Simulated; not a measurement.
# Phonons of InAs under compression and expansion

InAs, cubic, space group Fm3̄m (No. 225), with a = 5.652 Å. Phonons computed with PBEsol in the unnamed code at this volume V and at 0.97 and 1.03 V.

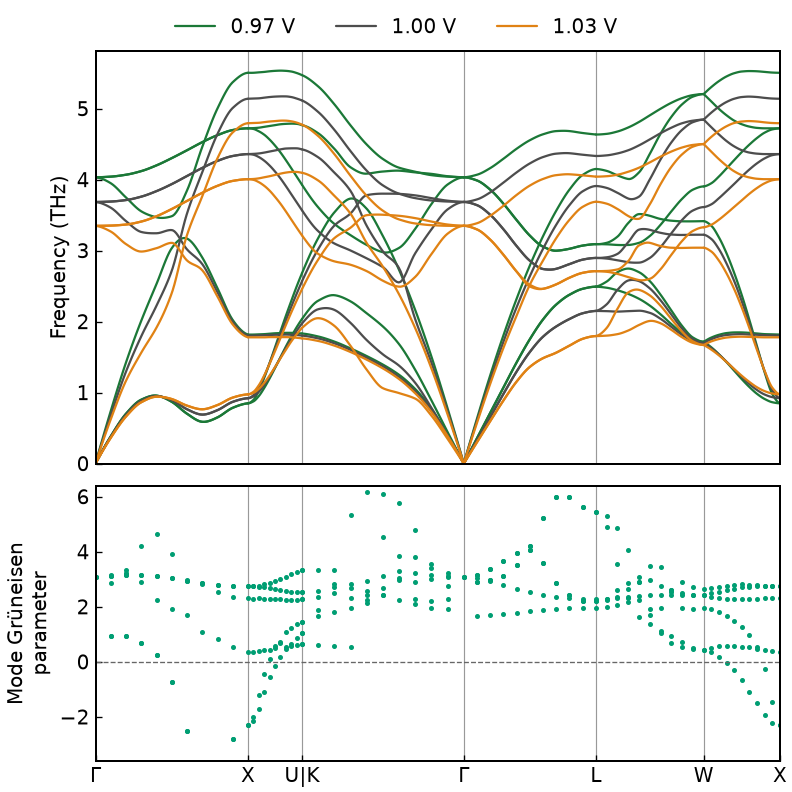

From 97 to 103 % of the volume the highest frequency goes from 5.53 THz to 4.83 THz. Not every branch softens on expansion: branch 1 between X and U, about 20 % of the way from X hardens. The lower panel gives the mode Grüneisen parameters, −d ln ω / d ln V, one dot for each branch and wavevector. Their median on this path is 2.42. The lowest, −4.4, is negative: that mode hardens when the crystal expands.

This is not the usual form of InAs, which has the space group F4̄3m.

Measured cost of this study's runs, whether or not they are used above (unnamed code, PBEsol, InAs, 2 atoms, cutoff 420 eV), all on 4 threads of Arm Neoverse V2, shared host:

| run | k-mesh | q-mesh | runs | wall time |
| --- | --- | --- | --- | --- |
| SCF | 6×6×6 | – | 1 | 0.41 s |
| cell relaxation | 12×12×12 | – | 2 | 3.2 to 4.3 s each |
| DFPT phonons | 12×12×12 | – | 1 | 8.9 s |
| DFPT phonons | 12×12×12 | 4×4×4 | 3 | 4.5 to 4.6 min each |
| SCF | 12×12×12 | – | 2 | 0.87 to 0.88 s each |
